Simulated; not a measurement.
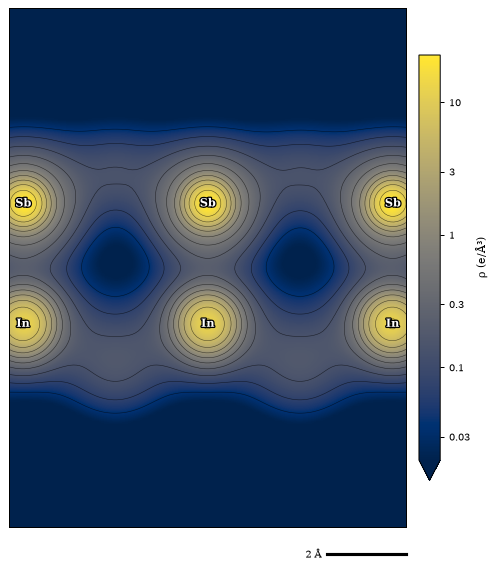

Figure. InSb (slab). Valence electron density on the (100) plane of the calculation cell, a cut from vacuum to vacuum.

The calculation used DFT PBE, scalar-relativistic, plane waves, PAW.

In a PAW calculation such maps are meaningful between the atoms, not at the nuclei.

Interpret the plot.

Answer.
- The section cuts through In and Sb sites.
- In–Sb (3.06 Å): ρ at the midpoint is about 0.23 e/Å³.
- The density dies away to nearly zero in the vacuum.

Time and hardware: the PBE single point behind this (16 atoms in its input) took 24 s on 4 threads of Intel Xeon Platinum 8488C (Sapphire Rapids), with a peak memory of 4.6 GiB. The host was shared, and the program was a development build.
